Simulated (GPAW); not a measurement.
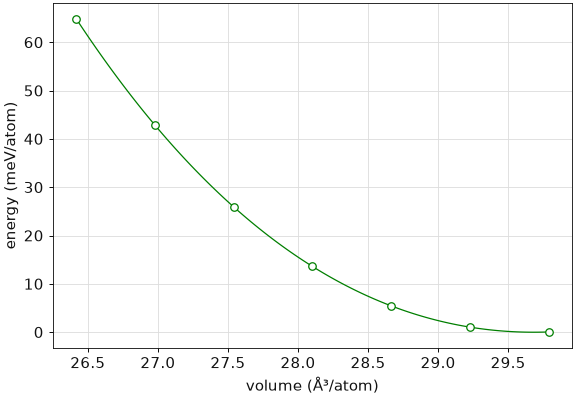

The picture above shows the energy against volume for CdSe, space group P6_3mc (No. 186).

The given structure:
```
CELL_PARAMETERS angstrom
4.30000 0.00000 0.00000
-2.15000 3.72391 0.00000
0.00000 0.00000 7.02000
ATOMIC_POSITIONS crystal
Cd 0.66667 0.33333 0.50000
Cd 0.33333 0.66667 0.00000
Se 0.66667 0.33333 0.88500
Se 0.33333 0.66667 0.38500
```

How it was computed, with GPAW 26.7.0: PAW DFT in plane waves, on a grid or in atomic orbitals, no spin polarisation; energies at scaled volumes of the given cell, shape and fractions fixed, counted from the fit's minimum, third-order Birch-Murnaghan fit. Level: PBE.

| setting | value |
| --- | --- |
| k mesh | 5×5×3 |
| occupations | Fermi–Dirac |
| smearing width | 0.05 eV |
| potentials | GPAW PAW data sets (gpaw data 1.2.1) |
| program settings | basis fd |

**How stiff is the solid, and where is its volume at rest?**

A third-order Birch–Murnaghan fit gives V0 = 29.68 Å³/atom, B0 = 47.2 GPa and B′ = 4.3.

Limits of the calculation: the fit and the printed pressures don't fully agree, or the minimum lies near the end of the range; grid eggbox errors; shape and atomic fractions are frozen while scaling, which makes layered, chain and framework solids too stiff.

The computed values:

```
volume (Å³/atom)  energy (meV/atom)
           26.42              64.89
           26.98              42.89
           27.54              25.94
           28.10              13.61
           28.66               5.46
           29.23               1.07
           29.79               0.05
```

Time and hardware: the PBE equation of state behind this (4 atoms in its input) took 9.5 min on one thread of Arm Neoverse V2. The host was shared with other jobs, which can slow a run.
